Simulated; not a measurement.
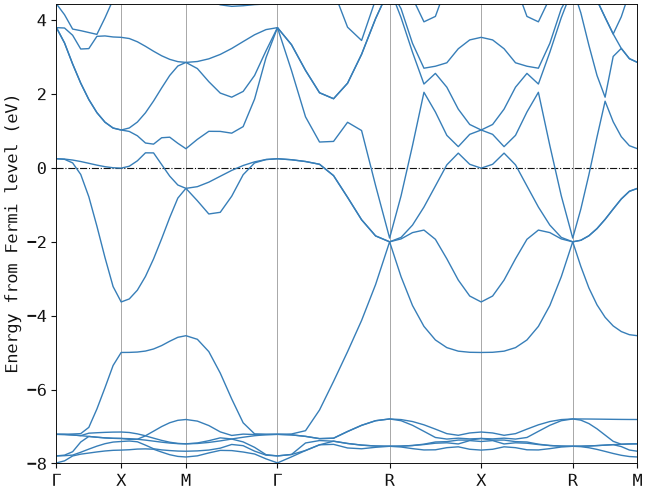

Band structure. Energies are counted from the Fermi level. The path runs straight from each named point to the next.

Calculation on YHg, space group Pm-3m (No. 221), 2 atoms in the cell; a = 3.68 Å, b = 3.68 Å, c = 3.68 Å, α = 90.00°, β = 90.00°, γ = 90.00°.

Level of theory: DFT, PBE, all-electron PAW with datasets made for the crystal, scalar-relativistic, no spin polarisation, 11×11×11 k mesh, Fermi-Dirac smearing of 0.05 eV.

Is there a gap at the Fermi level?

Answer. A metal: 3 bands cross the Fermi level along this path.

Which levels at Γ lie nearest to the Fermi level?

Answer. At Γ the nearest levels lie 7.21 eV below and 0.24 eV above the Fermi level.

Spin-orbit coupling is left out, which matters for Hg.

Run time: the run behind this (2 atoms in its input) needed 13 s on one thread (processor not recorded). The program was a development build.
